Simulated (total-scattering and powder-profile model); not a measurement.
# The size of a Cu₃Si particle from small-angle scattering

A sphere 1.6 nm across, with 183 atoms, was cut from crystalline Cu₃Si, and its scattering of X-rays was summed over all pairs of atoms. It lies in vacuum.

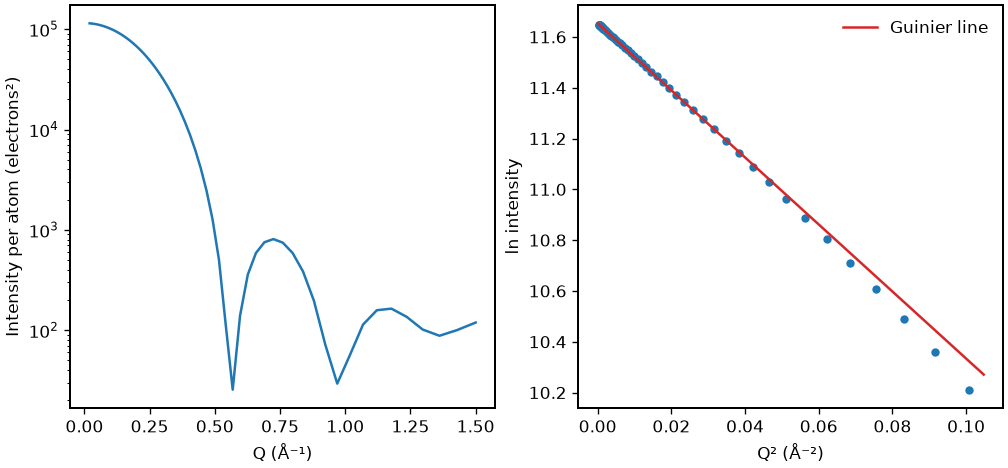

At small Q the intensity follows exp(−Q²R_g²/3). The slope of ln I against Q² is −13.2 Å², so R_g = √(3 × 13.2) = 6.3 Å; the atoms' positions give 6.2 Å. For a smooth sphere R_g = √(3/5) R, 6.2 Å for the radius of 8 Å. The first minimum, at 0.57 Å⁻¹, tells the size too: a sphere has it where QR = 4.49, so R = 7.9 Å. The structure is taken as given: this run doesn't tell whether it is the form that the compound takes at room conditions.

Values given without a source come from calculations.

Measured cost of a run of the study that this comes from (pymatgen, X-ray powder pattern, Cu3Si): 1.5 s on 1 thread of Arm Neoverse V1, shared host.
